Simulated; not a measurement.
# Relaxation around a B interstitial in BP

A B interstitial in BP, a crystal with space group F4̄3m: charge state +3, in a supercell of 55 atoms. The atoms were relaxed with r²SCAN.

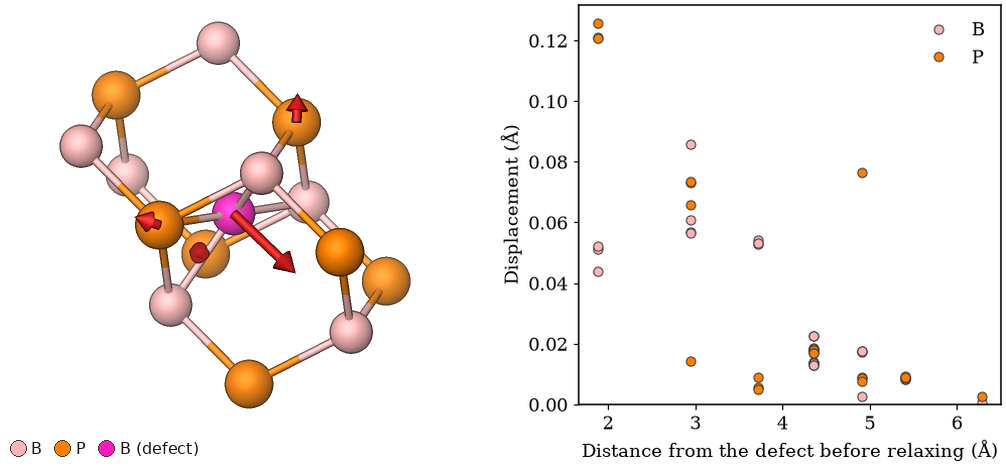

Left: the surroundings of the defect before relaxing, with arrows 4 times as long as the displacements. Right: how far each other atom moves.

The nearest neighbours of the B atom are three B and three P. Some of them move toward it and others away: B from 1.88 Å to 1.80–1.82 Å; P from 1.88 Å to 2.09–2.10 Å. B itself leaves the site's centre by 0.38 Å. The largest displacement of another atom is 0.13 Å; beyond 4.8 Å, half the shortest distance between a defect and its periodic image, no atom moves by more than 0.08 Å.

Measured cost: 3.1 min on 4 threads of Intel Xeon Platinum 8259CL at 2.50GHz (Skylake/Cascade Lake), shared host (relaxation of atoms, r2SCAN, B28P27, 55 atoms, charge +3, k-mesh 2×2×2, cutoff 500 eV).
